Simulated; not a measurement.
# Relaxation around Tl on the Ca site in CaWO₄

Tl on the Ca site in CaWO₄, a crystal with space group C2/c: neutral, in a supercell of 24 atoms whose total spin moment was set to 1 μB. The atoms were relaxed with LDA.

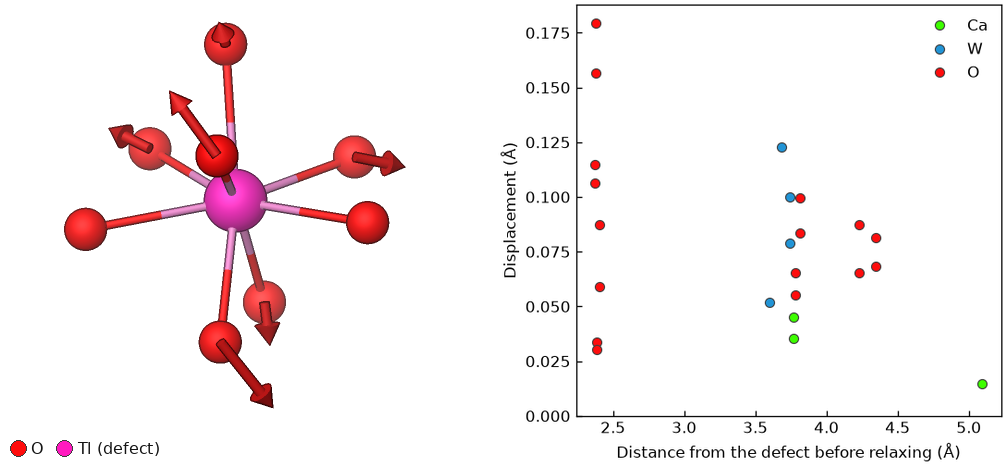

Left: the surroundings of the defect before relaxing, with arrows 8 times as long as the displacements. Right: how far each other atom moves.

The nearest neighbours of the Tl atom are eight O. Their distance from it grows from 2.39 to 2.45 Å on average. The largest displacement of another atom is 0.18 Å; beyond 3.3 Å, half the shortest distance between a defect and its periodic image, no atom moves by more than 0.13 Å.

Run time: 12 s on 4 threads of Arm Neoverse V2, shared host (relaxation of atoms, LDA, spin-polarised, Ca3TlW4O16, 24 atoms, k-mesh 1×1×1, cutoff 420 eV).
